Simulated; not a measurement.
# Run report: Ir, geometry relaxation (part 1 of 2)

- system: Ir (4 atoms in the cell)
- method: DFT, PBE, plane waves, PAW, spin-polarised

The structure derives from an entry of the Crystallography Open Database. Figures and captions count atoms from 1; the log counts them from 0 in places.

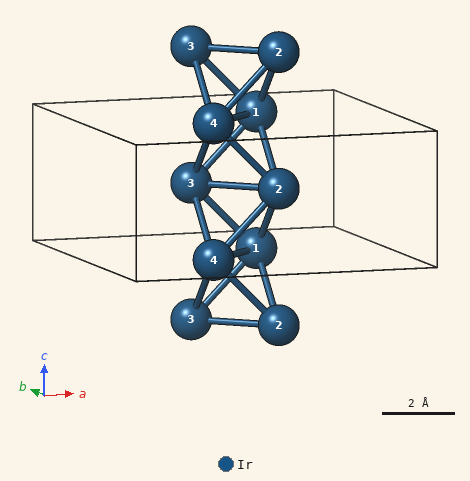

The input geometry (ball-and-stick view of the cell of the calculation, with the vacuum cut short, seen slightly off an axis; bonded neighbours outside the cell are drawn too; atoms are numbered from 1 in the order of the input). An atom can appear more than once, as a periodic image. Near neighbours in the periodic cell (some may lie outside the picture): Ir has 5 Ir at 2.74 Å.

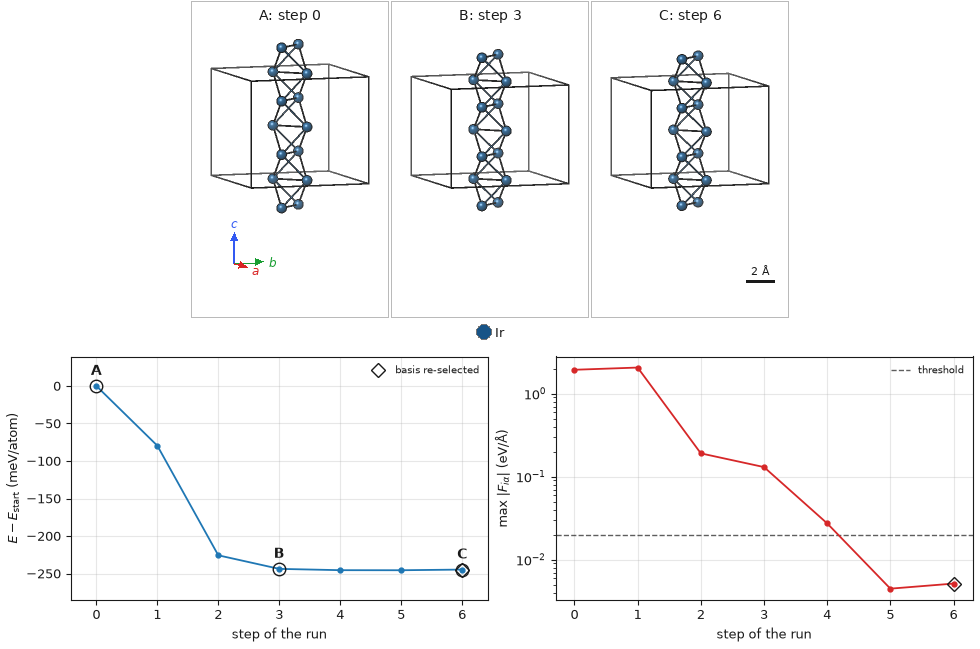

Frames of the relaxation (ball-and-stick view of the 2 repeat of the cell, with the vacuum cut short, with bonded neighbours outside it, seen slightly off an axis) above the curves, on which the letters mark them (the first geometry is step 0 here and step 1 in the log).

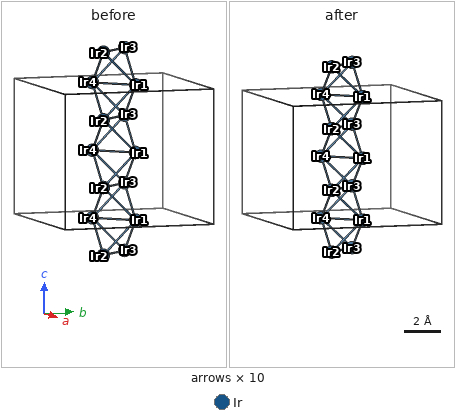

Before (left) and after (right) the relaxation, at one scale (ball-and-stick view of the 2 repeat of the cell, with the vacuum cut short, with bonded neighbours outside it, seen slightly off an axis). The black arrows give the displacements (without the part carried along by the change of the cell), magnified 10 times. After 5 geometry steps the energy has fallen by 246 meV per atom. The largest force component goes from 1.9 to 0.0051 eV/Å. The largest moves relative to the cell, 0.050 Å, are those of Ir1, Ir2, Ir3 and Ir4. Along the periodic axis the drawn cell goes c 7.741 → 7.066 Å (−8.7 %). Among the contacts that change: Ir1–Ir2 2.737 → 2.569 Å, Ir1–Ir4 2.737 → 2.637 Å. Among the angles that change: Ir1–Ir3–Ir1 90.0° → 86.9°. A last SCF at the same geometry on a re-selected plane-wave basis shifts the energy by +0.9 meV per atom. (Atoms are counted from 1 in the order of the input.)

The input and output of the run follow.

## The input
```yaml
crystal:
  lattice:
    - [10.9, 0.0, 0.0]
    - [0.0, 11.2, 0.0]
    - [0.0, 0.0, 3.8706609772]
  atoms:
    - { symbol: Ir, position: [0.5887766279, 0.5863986825, 0.0] }
    - { symbol: Ir, position: [0.5887766279, 0.4136013175, 0.5] }
    - { symbol: Ir, position: [0.4112233721, 0.5863986825, 0.5] }
    - { symbol: Ir, position: [0.4112233721, 0.4136013175, 0.0] }
basis:
  ecutwfc: 420
kpoints:
  mp_grid: { grid: [1, 1, 14] }
hamiltonian:
  xc: pbe
scf:
  occupations: { method: methfessel_paxton, width: 0.2 }
output:
  forces: true
  eigenvalues: true
  stress: true
relax:
  adjacent_minimum: "off"
  f_tol: 0.02
  max_steps: 45
  cell: { fix: [a, b, alpha, beta, gamma], stress_tol: 0.03 }
magnetization:
  spin_polarized: true
```

Command:
```bash
dft run input.yaml --threads 4 --pin off --max-ram 11264MiB --backend cpu --events-out ev --progress --plain --runs-dir out
```

## Output
```
The last accepted step is kept in [file] (removed where the run ends without a failure and the disk answers)
band count auto-derived: 44 (N_el = 68.0; filled up to band 34; 41 by the electrons, moments and atoms)
Engine: dft, aarch64-unknown-linux-gnu
Pseudopotentials: kind: paw
Pseudopotential: Ir, paw, valence charge 17, recommended cutoff 420 eV (normal), Ir.paw
Functional definition: PBE
  parameter kappa = 0.804
  parameter beta = 0.06672455060314922
  exchange = pbe_x(kappa = kappa, mu = beta*pi^2/3)
  correlation = pbe_c(beta = beta)
Crystal: 4 atoms, lattice volume = 472.530 Å³
Basis set: ecut = 420 eV, 9273 PW (Γ), exchange–correlation on 150×150×54 points (8 copies of the dense FFT grid, shifted against one another)
Bands: 44, of which v1, the nominal top of the filled ones, is band 34 counted from 1 (33 counted from 0)
Symmetry: 8 space group operations
Space group: Pccm (ITA 49), of the structure as read, at distance tolerance 7.8e-5 Å
k-points: 8 of 14
Non-local potential: Ir, projectors of the file, l = 0: 3, l = 1: 2, l = 2: 2, l = 3: 1
PAW form: soft (Blöchl's): semilocal exchange-correlation on the pseudo side does not see the compensation charge
PAW one-centre angular grid: Ir, 590 points (default); XC on 64 Gauss nodes
Initial density: superposition of atomic densities (neutral atoms: chi_scale 0, normalization atom)
Initial wavefunctions: pseudopotential atomic-orbital guess
Functional: x = pbe(κ = 0.804, μ = 0.2195149727645171), c = pbe(β = 0.06672455060314922)
SCF iter   1: F=—  HF=-47730.575728 eV  |F-HF|=—  |Δ(HF+E_count)|=         —  Δρ=1.34e-2 (↑1.34e-2 ↓1.34e-2)  dr2=8.88e0  dr2_m=0.00e0  M=0.000 μB ∫|m|=0.000 μB  β_m=0.30  ethr=3.10e-3  ⟨swp⟩=8.2  Hψ=1481  notcnv=0
preconditioner: auto → LDOS  [metal: Δε(μ)=0.028 eV  Ē_g=4.964 eV  σ=0.200 eV  W_gap=0.12  n_scr=58 (ndim 8)  ℏωp=10.2 eV  f_vac=0.709  D(μ)=18.61/eV (n_scr^D=158)]
spin=Collinear: LDOS preconditioning applied to the charge; magnetization (m = ρ↑ − ρ↓) channel mixes plain (no charge-response kernel on spin).
SCF iter   2: F=—  HF=-47728.929507 eV  |F-HF|=—  |Δ(HF+E_count)|=    1.65e0  S|Δr|=    0.00e0  Δρ=7.55e-3 (↑7.55e-3 ↓7.55e-3)  dr2=2.81e0  dr2_m=0.00e0  M=0.000 μB ∫|m|=0.000 μB  β_m=0.43  ethr=3.10e-3  ⟨swp⟩=2.0  Hψ=622  notcnv=0  defer=14
SCF iter   3: F=—  HF=-47724.653223 eV  |F-HF|=—  |Δ(HF+E_count)|=    1.07e1  S|Δr|=    2.07e2  Δρ=4.03e-2 (↑3.77e-2 ↓4.03e-2)  dr2=5.35e-1  dr2_m=6.40e0  M=9.881 μB ∫|m|=9.882 μB  ethr=3.10e-3  ⟨swp⟩=2.0  Hψ=544  notcnv=0  defer=14
Mixer restart at iter 3: flushing history
SCF iter   4: F=—  HF=-47729.234018 eV  |F-HF|=—  |Δ(HF+E_count)|=         —  Δρ=9.96e-3 (↑9.96e-3 ↓9.41e-3)  dr2=3.60e-1  dr2_m=2.09e-1  M=7.829 μB ∫|m|=7.943 μB  β_m=0.43  ethr=7.87e-4  ⟨swp⟩=3.8  Hψ=1480  notcnv=0  defer=28
SCF iter   5: F=—  HF=-47729.289379 eV  |F-HF|=—  |Δ(HF+E_count)|=   5.54e-2  S|Δr|=    0.00e0  Δρ=6.01e-3 (↑5.42e-3 ↓6.01e-3)  dr2=9.07e-2  dr2_m=8.45e-2  M=7.691 μB ∫|m|=7.821 μB  β_m=0.65  ethr=5.30e-4  ⟨swp⟩=2.7  Hψ=1129  notcnv=0  defer=17
SCF iter   6: F=—  HF=-47729.359072 eV  |F-HF|=—  |Δ(HF+E_count)|=   6.97e-2  S|Δr|=    0.00e0  Δρ=1.44e-3 (↑1.44e-3 ↓1.41e-3)  dr2=2.96e-2  dr2_m=5.14e-3  M=7.571 μB ∫|m|=7.725 μB  β_m=0.62  ethr=1.33e-4  ⟨swp⟩=2.0  Hψ=1063  notcnv=0  defer=17
SCF iter   7: F=—  HF=-47729.357615 eV  |F-HF|=—  |Δ(HF+E_count)|=   1.46e-3  S|Δr|=    0.00e0  Δρ=4.59e-4 (↑4.59e-4 ↓4.34e-4)  dr2=1.77e-3  dr2_m=5.37e-4  M=7.529 μB ∫|m|=7.687 μB  β_m=0.61  ethr=4.35e-5  ⟨swp⟩=2.0  Hψ=1008  notcnv=0  defer=17
SCF iter   8: F=—  HF=-47729.357772 eV  |F-HF|=—  |Δ(HF+E_count)|=   1.57e-4  S|Δr|=    0.00e0  Δρ=1.99e-4 (↑1.70e-4 ↓1.99e-4)  dr2=7.60e-5  dr2_m=9.78e-5  M=7.522 μB ∫|m|=7.681 μB  β_m=0.74  ethr=2.60e-6  ⟨swp⟩=2.4  Hψ=1189  notcnv=0  defer=17
SCF iter   9: F=—  HF=-47729.357282 eV  |F-HF|=—  |Δ(HF+E_count)|=   4.90e-4  S|Δr|=    0.00e0  Δρ=6.15e-5 (↑3.85e-5 ↓6.15e-5)  dr2=1.23e-5  dr2_m=7.10e-6  M=7.519 μB ∫|m|=7.678 μB  β_m=0.70  ethr=1.12e-7  ⟨swp⟩=2.3  Hψ=1222  notcnv=0  defer=18
SCF iter  10: F=—  HF=-47729.357286 eV  |F-HF|=—  |Δ(HF+E_count)|=   3.79e-6  S|Δr|=    0.00e0  Δρ=1.75e-5 (↑8.26e-6 ↓1.75e-5)  dr2=3.90e-7  dr2_m=5.89e-7  M=7.518 μB ∫|m|=7.677 μB  β_m=0.85  ethr=1.82e-8  ⟨swp⟩=2.2  Hψ=1257  notcnv=0  defer=18
SCF iter  11: F=—  HF=-47729.357287 eV  |F-HF|=—  |Δ(HF+E_count)|=   1.55e-6  S|Δr|=    0.00e0  Δρ=3.44e-6 (↑2.23e-6 ↓3.44e-6)  dr2=5.76e-8  dr2_m=1.95e-8  M=7.518 μB ∫|m|=7.677 μB  β_m=0.88  ethr=1.47e-10  ⟨swp⟩=3.8  Hψ=1969  notcnv=0
SCF iter  12: F=-47729.357287 eV  HF=-47729.357287 eV  |F-HF|=9.97e-10  |Δ(HF+E_count)|=   3.61e-8  S|Δr|=    0.00e0  Δρ=6.25e-7 (↑3.00e-7 ↓6.25e-7)  dr2=1.36e-9  dr2_m=6.44e-10  M=7.517 μB ∫|m|=7.677 μB  ethr=8.47e-11  ⟨swp⟩=2.4  Hψ=1361  notcnv=0
SCF 1 converged in 12 iterations: F = -47729.357287 eV  dr2 = 1.36e-9
  greatest PAW one-centre occupation: 1.002 electrons in one spin orbital (limit 2), on the Ir atom at site 2 (counted from 0), in its partial waves of l = 1
the input gives no starting moments: this run first made a single point of its starting geometry. This run's own SCFs start from that state's density, with starting moments (1.51, 1.51, 1.51, 1.51 Bohr magnetons, atom by atom).
Bands: 45, of which v1, the nominal top of the filled ones, is band 34 counted from 1 (33 counted from 0)
Initial density: read from a saved state, or passed on in memory by an earlier SCF of this step, an earlier step, the calling program or the single point that the run made first
Stability of the state it starts from, as read at its close in the collinear treatment: not read, because cold or Methfessel-Paxton smearing, or corrected tetrahedra, fill the levels in a way that the test cannot read (fill_not_monotonic); nothing settles its magnetic order
Starting moments: Σ|m| = 6.04 μB on 4 of 4 sites; this step starts from the density that it was given
iter 1 solved again at ethr=4.11e-6 eV; its pass at ethr=3.10e-3 eV (dr2=2.79e-3 eV) is discarded
SCF iter   1: F=—  HF=-47729.357909 eV  |F-HF|=—  |Δ(HF+E_count)|=         —  Δρ=1.22e-6 (↑1.14e-6 ↓1.22e-6)  dr2=1.21e-8  dr2_m=2.17e-9  M=7.517 μB ∫|m|=7.677 μB  β_m=0.30  ethr=4.11e-6  ⟨swp⟩=3.1  Hψ=4805  notcnv=0
eigensolver tolerance schedule: the retry pair's looser diagonalisation over-reported the residual by 229935.87 of it (diagonalisation noise at an unbounded share of the residual, at the tolerance the schedule requests for it); recorded, not acted on — ethr = c·dr2/N_el stays at c = 1.0e-1
preconditioner: auto → Resta (q_TF=auto, 1.975 Å⁻¹)  ε∞=5.3  [insulator: Δε(μ)=0.159 eV  Ē_g=4.931 eV  σ=0.200 eV  W_gap=0.54  n_scr=58 (ndim 8)  ℏωp=10.2 eV  f_vac=0.715  D(μ)=2.82/eV (n_scr^D=8)  ε∞_Penn≈5.3  vacuum switching on, ρ_ref=1.8e-3 e/Å³]
spin=Collinear: Resta preconditioning applied to the charge; magnetization (m = ρ↑ − ρ↓) channel mixes plain (no charge-response kernel on spin).
SCF iter   2: F=—  HF=-47729.357287 eV  |F-HF|=—  |Δ(HF+E_count)|=   6.22e-4  S|Δr|=    0.00e0  Δρ=5.50e-7 (↑4.88e-7 ↓5.50e-7)  dr2=3.51e-9  dr2_m=3.50e-10  M=7.517 μB ∫|m|=7.677 μB  β_m=0.27  ethr=1.79e-11  ⟨swp⟩=11.6  Hψ=3617  notcnv=0
SCF iter   3: F=-47729.357287 eV  HF=-47729.357287 eV  |F-HF|=3.78e-10  |Δ(HF+E_count)|=  2.91e-10  S|Δr|=    0.00e0  Δρ=4.18e-7 (↑3.35e-7 ↓4.18e-7)  dr2=1.53e-9  dr2_m=2.46e-10  M=7.517 μB ∫|m|=7.677 μB  ethr=5.16e-12  ⟨swp⟩=1.0  Hψ=1540  notcnv=0
SCF 2 converged in 3 iterations: F = -47729.357287 eV  dr2 = 1.53e-9
[... from here on the iterations of each SCF are left out, up to the last one ...]
relax step   1: F+E_penalty+E_count = -47729.35728748 eV  Δ(F+E_penalty+E_count) = +0.000e0 eV  max|allowed force component| = 1.940e0 eV/Å  Δτ_max = 0.0000 Å  P = -3.222 GPa  Ω = 472.530 Å³  fix = [a, b, alpha, beta, gamma]  reactions: a -2.540, b -2.542 GPa  (3 SCF iters, dr2 threshold 1.00e-7 eV, accepted)
Crystal: 4 atoms, lattice volume = 461.937 Å³
Basis set: ecut = 420 eV, 9025 PW (Γ), exchange–correlation on 150×150×54 points (8 copies of the dense FFT grid, shifted against one another)
Initial density: handed on by an earlier stage of this run
Initial wavefunctions: those handed on with the density
preconditioner: auto → LDOS  [metal: Δε(μ)=0.040 eV  Ē_g=6.221 eV  σ=0.200 eV  W_gap=0.17  n_scr=54 (ndim 8)  ℏωp=10.4 eV  f_vac=0.741  D(μ)=8.17/eV (n_scr^D=42)]
spin=Collinear: LDOS preconditioning applied to the charge; magnetization (m = ρ↑ − ρ↓) channel mixes plain (no charge-response kernel on spin).
SCF 3 converged in 48 iterations: F = -47729.675689 eV  dr2 = 7.20e-10
relax step   2: F+E_penalty+E_count = -47729.67568874 eV  Δ(F+E_penalty+E_count) = -3.184e-1 eV  max|allowed force component| = 2.063e0 eV/Å  Δτ_max = 0.1952 Å  P = +2.097 GPa  Ω = 461.937 Å³  energy of the carried Pulay correction = +5.783e-4 eV  fix = [a, b, alpha, beta, gamma]  reactions: a +2.376, b +2.375 GPa  (48 SCF iters, dr2 threshold 4.00e-7 eV, accepted)
[... from here on the SCF iterations and repeated set-up lines of each step are left out, up to the last step ...]
SCF 4 converged in 51 iterations: F = -47730.259945 eV  dr2 = 9.79e-10
relax step   3: F+E_penalty+E_count = -47730.25994546 eV  Δ(F+E_penalty+E_count) = -5.843e-1 eV  max|allowed force component| = 1.908e-1 eV/Å  Δτ_max = 0.1228 Å  P = -0.660 GPa  Ω = 451.468 Å³  energy of the carried Pulay correction = +1.163e-3 eV  fix = [a, b, alpha, beta, gamma]  reactions: a -0.247, b -0.247 GPa  (51 SCF iters, dr2 threshold 4.00e-7 eV, accepted)
SCF 5 converged in 7 iterations: F = -47730.332246 eV  dr2 = 8.45e-9
relax step   4: F+E_penalty+E_count = -47730.33224640 eV  Δ(F+E_penalty+E_count) = -7.230e-2 eV  max|allowed force component| = 1.304e-1 eV/Å  Δτ_max = 0.0191 Å  P = -0.281 GPa  Ω = 436.721 Å³  energy of the carried Pulay correction = +2.009e-3 eV  fix = [a, b, alpha, beta, gamma]  reactions: a -0.178, b -0.179 GPa  (7 SCF iters, dr2 threshold 4.00e-7 eV, accepted)
SCF 6 converged in 5 iterations: F = -47730.339190 eV  dr2 = 4.45e-8
relax step   5: F+E_penalty+E_count = -47730.33919043 eV  Δ(F+E_penalty+E_count) = -6.944e-3 eV  max|allowed force component| = 2.735e-2 eV/Å  Δτ_max = 0.0009 Å  P = +0.021 GPa  Ω = 432.244 Å³  energy of the carried Pulay correction = +2.271e-3 eV  fix = [a, b, alpha, beta, gamma]  reactions: a +0.037, b +0.036 GPa  (5 SCF iters, dr2 threshold 4.00e-7 eV, accepted)
SCF 7 converged in 5 iterations: F = -47730.339505 eV  dr2 = 1.07e-8
```

Run time: the run behind this (4 atoms in its input) took 68 s on 4 threads of Arm Neoverse V2, with a peak memory of 0.95 GiB. The host was shared with other jobs. The program was a development build.
